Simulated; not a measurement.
# AlNH (quartet): wave-function methods side by side at scale of all distances = 1.494, 6-31G, part 2 of 2

Gaussian basis; 6-31G, core rule «outside noble gas», up to 6 orbitals frozen.

### 11 CASSCF and NEVPT2, 5 electrons in 5 orbitals

in.yaml

```yaml
crystal:
  periodic: [false, false, false]
  atoms:
    - {symbol: Al, position_ang: [0.000000, -0.047639, 1.030781]}
    - {symbol: N, position_ang: [0.000000, 0.180586, -1.812075]}
    - {symbol: H, position_ang: [0.000000, -1.234229, -2.411718]}
basis:
  gaussian: {orbitals: 6-31G}
magnetization: {spin_polarized: false, initial_magnetization: 3}
correlation: {method: sc_nevpt2, electrons: outside_noble_gas, active_space: {window: {electrons: 5, orbitals: 5}}}
```

Started as:

```console
$ dft run in.yaml --threads 1 --pin off --events-out ev --progress --plain --max-ram 2393MiB
```

The program printed, cut to the lines that bear on the results:

```text
Functional definition: HF
  name "HF"
  cite "Fock, Z. Phys. 61, 126 (1930) doi:10.1007/BF01340294"
  parent pbe
[...]
302 factors; integrals over basis functions are off by at most 2.6e-4 eV
[...]
mean field -8073.98753264 eV, -296.7135690791 hartree, gradient 7.5e-6 eV, S^2 3.750000; 11 other end points of the search recorded, 0 dependent functions left out
reference -8073.98753264 eV, -296.7135690791 hartree; 12, 9 occupied and 12, 15 virtual orbitals, 302 factors
state -8075.54888949 eV, -296.7709478853 hartree
state -8075.54888949 eV, -296.7709478853 hartree; corrected -8077.02465964 eV, -296.8251814380 hartree
state -8074.34044366 eV, -296.7265383199 hartree
state -8074.34044366 eV, -296.7265383199 hartree; corrected -8076.62845416 eV, -296.8106211551 hartree
state -8075.54888949 eV, -296.7709478853 hartree; corrected -8077.02465964 eV, -296.8251814380 hartree
Total energy: -8077.02465964 eV, -296.8251814380 hartree
```

It took 0.99 s on 1 thread of Arm Neoverse V2, shared host.

From the report: 17 determinants; active occupations 1.83, 1.00, 1.00, 1.00, 0.17.

### 12 CASSCF and MRCISD+Q, 9 electrons in 9 orbitals

in.yaml: that of step 11 with these lines changed.

```diff
@@ -9,2 +9,2 @@
 magnetization: {spin_polarized: false, initial_magnetization: 3}
-correlation: {method: sc_nevpt2, electrons: outside_noble_gas, active_space: {window: {electrons: 5, orbitals: 5}}}
+correlation: {method: fic_mrcisd_q, electrons: outside_noble_gas, active_space: {window: {electrons: 9, orbitals: 9}, shells: [{species: Al, l: s, shell: 3}, {species: Al, l: p, shell: 3}, {species: H, l: s, shell: 1}, {species: "N", l: s, shell: 2}, {species: "N", l: p, shell: 2}]}}
```

Same command.

The program printed, cut to the lines that bear on the results:

```text
Functional definition: HF
  name "HF"
  cite "Fock, Z. Phys. 61, 126 (1930) doi:10.1007/BF01340294"
  parent pbe
[...]
509 factors; integrals over basis functions are off by at most 6.7e-8 eV
[...]
mean field -8073.98763891 eV, -296.7135729845 hartree, gradient 7.9e-6 eV, S^2 3.750000; 11 other end points of the search recorded, 0 dependent functions left out
reference -8073.98763891 eV, -296.7135729845 hartree; 12, 9 occupied and 12, 15 virtual orbitals, 509 factors
state -8076.31728797 eV, -296.7991860085 hartree
contracted CI cycle   1: correlation 0.00000000 eV, 0.0000000000 hartree, residual 9.09e0 eV
contracted CI cycle   2: correlation -1.26971921 eV, -0.0466613202 hartree, residual 1.78e0 eV
contracted CI cycle   3: correlation -1.32408010 eV, -0.0486590460 hartree, residual 3.92e-1 eV
contracted CI cycle   4: correlation -1.32738250 eV, -0.0487804070 hartree, residual 1.17e-1 eV
contracted CI cycle   5: correlation -1.32763182 eV, -0.0487895695 hartree, residual 3.36e-2 eV
contracted CI cycle   6: correlation -1.32765210 eV, -0.0487903147 hartree, residual 7.73e-3 eV
contracted CI cycle   7: correlation -1.32765316 eV, -0.0487903537 hartree, residual 1.65e-3 eV
contracted CI cycle   8: correlation -1.32765321 eV, -0.0487903556 hartree, residual 4.04e-4 eV
state -8076.31728797 eV, -296.7991860085 hartree; corrected -8077.67992094 eV, -296.8492618464 hartree
Total energy: -8077.67992094 eV, -296.8492618464 hartree
Checks for a lower state left out: starts, orbital_swaps
```

Run time: 3.4 s. Hardware: 1 thread of Arm Neoverse V2, shared host; peak memory 0.31 GiB.

From the report: 3,528 determinants; active occupations 2.00, 1.91, 1.84, 1.00, 1.00, 1.00, 0.17, 0.04, 0.04.

### 13 CASSCF and NEVPT2, 9 electrons in 9 orbitals

in.yaml

```yaml
crystal:
  periodic: [false, false, false]
  atoms:
    - {symbol: Al, position_ang: [0.000000, -0.047639, 1.030781]}
    - {symbol: N, position_ang: [0.000000, 0.180586, -1.812075]}
    - {symbol: H, position_ang: [0.000000, -1.234229, -2.411718]}
basis:
  gaussian: {orbitals: 6-31G}
magnetization: {spin_polarized: false, initial_magnetization: 3}
correlation: {method: sc_nevpt2, electrons: outside_noble_gas, active_space: {window: {electrons: 9, orbitals: 9}, shells: [{species: Al, l: s, shell: 3}, {species: Al, l: p, shell: 3}, {species: H, l: s, shell: 1}, {species: "N", l: s, shell: 2}, {species: "N", l: p, shell: 2}]}}
```

Same command.

The program printed, cut to the lines that bear on the results:

```text
Functional definition: HF
  name "HF"
  cite "Fock, Z. Phys. 61, 126 (1930) doi:10.1007/BF01340294"
  parent pbe
[...]
509 factors; integrals over basis functions are off by at most 6.7e-8 eV
[...]
mean field -8073.98763891 eV, -296.7135729845 hartree, gradient 7.9e-6 eV, S^2 3.750000; 11 other end points of the search recorded, 0 dependent functions left out
reference -8073.98763891 eV, -296.7135729845 hartree; 12, 9 occupied and 12, 15 virtual orbitals, 509 factors
state -8076.31728797 eV, -296.7991860085 hartree
state -8076.31728797 eV, -296.7991860085 hartree; corrected -8077.31430530 eV, -296.8358257193 hartree
Total energy: -8077.31430530 eV, -296.8358257193 hartree
Checks for a lower state left out: starts, orbital_swaps
```

It took 2.2 s on 1 thread of Arm Neoverse V2, shared host.

From the report: 3,528 determinants; active occupations 2.00, 1.91, 1.84, 1.00, 1.00, 1.00, 0.17, 0.04, 0.04.

### 14 Full CI

in.yaml

```yaml
crystal:
  periodic: [false, false, false]
  atoms:
    - {symbol: Al, position_ang: [0.000000, -0.047639, 1.030781]}
    - {symbol: N, position_ang: [0.000000, 0.180586, -1.812075]}
    - {symbol: H, position_ang: [0.000000, -1.234229, -2.411718]}
basis:
  gaussian: {orbitals: 6-31G}
magnetization: {spin_polarized: false, initial_magnetization: 3}
correlation: {method: fci, electrons: outside_noble_gas}
```

Launched as before.

The program printed, cut to the lines that bear on the results:

```text
Functional definition: HF
  name "HF"
  cite "Fock, Z. Phys. 61, 126 (1930) doi:10.1007/BF01340294"
  parent pbe
[...]
509 factors; integrals over basis functions are off by at most 6.7e-8 eV
[...]
mean field -8073.98763891 eV, -296.7135729845 hartree, gradient 7.9e-6 eV, S^2 3.750000; 11 other end points of the search recorded, 0 dependent functions left out
[...]
determinant -8073.98763891 eV, -296.7135729845 hartree, with singles and doubles -8077.61128618 eV, -296.8467395656 hartree
determinant -8073.98680318 eV, -296.7135422719 hartree, with singles and doubles -8077.60394117 eV, -296.8464696415 hartree
determinant -8073.98763891 eV, -296.7135729845 hartree, with singles and doubles -8077.61748021 eV, -296.8469671919 hartree
determinant -8073.98680318 eV, -296.7135422719 hartree, with singles and doubles -8077.61040923 eV, -296.8467073381 hartree
6 core orbitals not correlated: weight in the atoms' cores, before any rotation towards them, 1.000 or more for the frozen orbitals, at most 0.000 for the correlated occupied ones
reference -8073.98763891 eV, -296.7135729845 hartree; 6, 3 occupied and 12, 15 virtual orbitals, 509 factors
state -8077.69641127 eV, -296.8498678548 hartree
Total energy: -8077.69641127 eV, -296.8498678548 hartree
```

Run time: 2.4 min. Hardware: 1 thread of Arm Neoverse V2, shared host; peak memory 0.99 GiB.

From the report: 7,588,672 determinants, symmetry A''.

### 15 Natural occupations

Natural occupations of the FCI state about the gap (report; correlated orbitals 1 to 10): 1.982, 1.906, 1.847, 0.997, 0.995, 0.994, 0.151, 0.044, 0.042, 0.011. The count of effectively unpaired electrons, Σ n²(2 − n)², is 3.21; a single determinant of this spin has 3.

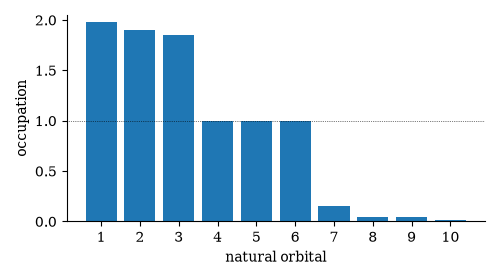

Natural occupations of the FCI state.

### 16 All levels against the top one

The yardstick is full CI for this spin, exact in this basis with these frozen cores. Rows without a time come out of other runs: HF, MP2 and CCSD of CCSD(T), CCSDT of CCSDT(Q), CASSCF and MRCISD of the multireference runs.

Differences are taken before rounding.

```
          method  energy from the lowest RHF (kcal/mol)  from FCI (kcal/mol)     time
             RHF                                   0.00               +85.53         
             UHF                                 -18.37               +67.16         
            RMP2                                 -59.18               +26.35         
            UMP2                                 -57.02               +28.51         
            CISD                                 -77.80                +7.73   0.84 s
           RCCSD                                 -83.71                +1.82         
           UCCSD                                 -83.79                +1.74         
        RCCSD(T)                                 -85.01                +0.52    1.8 s
        UCCSD(T)                                 -84.91                +0.62    2.3 s
         BCCD(T)                                 -84.97                +0.56      2 s
          RCCSDT                                 -85.35                +0.17         
          UCCSDT                                 -85.39                +0.14         
       RCCSDT(Q)                                 -85.51                +0.02    4.5 s
       UCCSDT(Q)                                 -85.51                +0.02      5 s
         RCCSDTQ                                 -85.53                 0.00     40 s
     CASSCF pair                                 -36.01               +49.52         
     NEVPT2 pair                                 -70.04               +15.49   0.99 s
  CASSCF valence                                 -53.73               +31.80         
  NEVPT2 valence                                 -76.72                +8.81    2.2 s
  MRCISD valence                                 -84.34                +1.19         
MRCISD+Q valence                                 -85.15                +0.38    3.4 s
             FCI                                 -85.53                    0  2.4 min
```

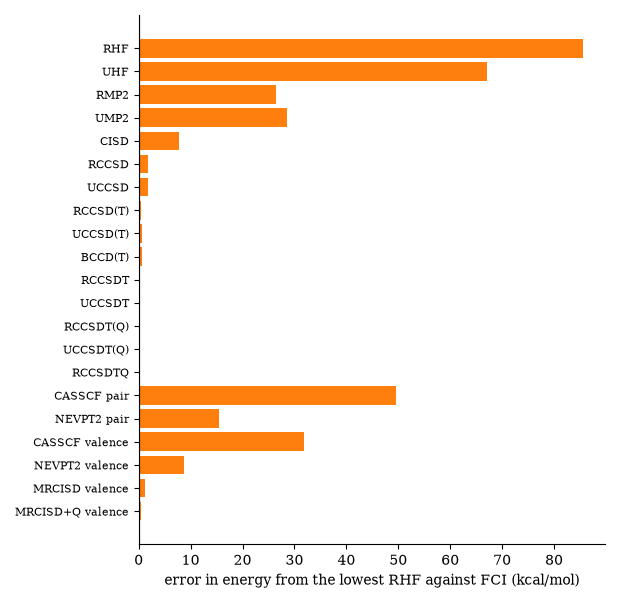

Error of each method against FCI.

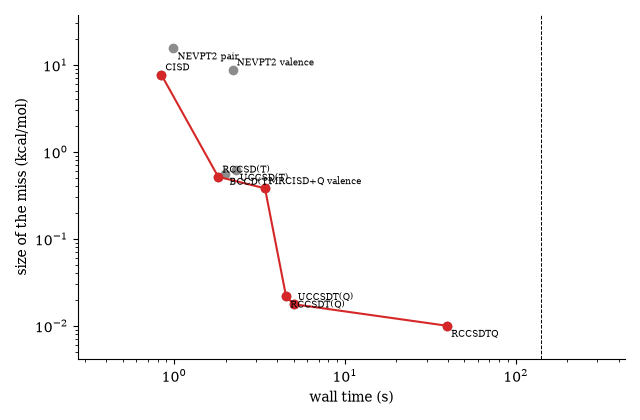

Miss against cost. Red marks the levels that no quicker level drawn beats (of those quicker than the yardstick), and the dashed line is the time of FCI. Misses under 0.01 kcal/mol are drawn at that value. Times are from a shared host.

Not comparable, so not listed: CASSCF and MRCISD+Q, 5 electrons in 5 orbitals (they don't share determinant, frozen orbitals or solution with the rows shown, or repeat one).

### 17 What came out

The summary covers parts 1 to 2.

```
                         quantity                                                                                         value
         FCI below the RHF energy                                                                                    -3.7089 eV
                    RMP2 from FCI                                                                               +26.35 kcal/mol
                    UMP2 from FCI                                                                               +28.51 kcal/mol
                   RCCSD from FCI                                                                                +1.82 kcal/mol
                RCCSD(T) from FCI                                                                                +0.52 kcal/mol
                UCCSD(T) from FCI                                                                                +0.62 kcal/mol
               RCCSDT(Q) from FCI                                                                                +0.02 kcal/mol
               UCCSDT(Q) from FCI                                                                                +0.02 kcal/mol
             NEVPT2 pair from FCI                                                                               +15.49 kcal/mol
          NEVPT2 valence from FCI                                                                                +8.81 kcal/mol
        MRCISD+Q valence from FCI                                                                                +0.38 kcal/mol
levels within 1 kcal/mol (43 meV)  RCCSD(T), UCCSD(T), BCCD(T), RCCSDT, UCCSDT, RCCSDT(Q), UCCSDT(Q), RCCSDTQ, MRCISD+Q valence
                    T1 diagnostic                                                                                         0.040
   effectively unpaired electrons                                                                                          3.21
```

In words: RCCSD(T) lands +0.52 kcal/mol from the yardstick (0.6 % of the correlation energy). The occupations show some static correlation. Of the multireference levels listed MRCISD+Q valence comes nearest in total energy (+0.38 kcal/mol), which doesn't show that its space is the better one. These misses are within one basis, not against nature; the frozen cores of restricted and unrestricted runs differ, which can shift their rows.

For cost: RCCSDTQ gets within 0.00 kcal/mol in 40 s, where FCI took 2.4 min; the quickest level in the cost chart, CISD, takes 0.84 s and misses by 7.73 kcal/mol.
